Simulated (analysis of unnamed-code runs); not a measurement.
# Gap states of V_S in a monolayer of PPdS

An S vacancy (V_S) in a single layer of PPdS, cut from the Pbcn crystal, in a cell of 48 atoms before the defect (PBE). Dots mark filled levels, two electrons each.

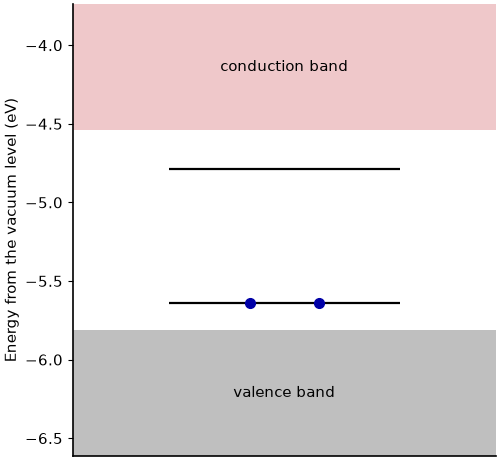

The host's gap runs from 5.81 to 4.54 eV below the vacuum, so it is 1.27 eV wide. PBE makes the gap too small as a rule. More than 0.15 eV from its edges the defect has one filled level, 0.17 eV above the valence edge, and one empty one, 1.02 eV above the valence edge. The neutral defect costs 2.44 eV if S is exchanged with the pure element, which is one end of the range of conditions. The layer was cut from the bulk crystal; whether it can stand alone isn't tested. These are one-particle levels of the neutral defect at the zone centre; they show where charge could go, not at which Fermi level the charge changes.

Values given without a source come from calculations.

Wall times in the study that this comes from, which may hold more runs than are used here (cutoff 420 eV), all on 4 threads of Intel Xeon Platinum 8259CL at 2.50GHz (Skylake/Cascade Lake), shared host:

| run | level | formula | atoms | k-mesh | wall time |
| --- | --- | --- | --- | --- | --- |
| cell relaxation | PBE | PPdS | 12 | 6×6×1 | 2.6 min |
| SCF | PBE | PPdS | 48 | 1×1×1 | 18 s |
| SCF | PBE | PPdS | 48 | 2×2×1 | 59 s |
| relaxation of atoms | PBE | PPdS | 48 | 2×2×1 | 3.6 min |
| SCF and bands | PBE | PPdS | 12 | 4×4×1 | 88 s |
| relaxation of atoms | PBE | P16Pd16S15 | 47 | 2×2×1 | 5.5 min |
| relaxation of atoms | PBE, spin-polarised | P16Pd16S15 | 47 | 2×2×1 | 10 min |
| SCF and DOS | PBE | P16Pd16S15 | 47 | 2×2×1 | 4.8 min |
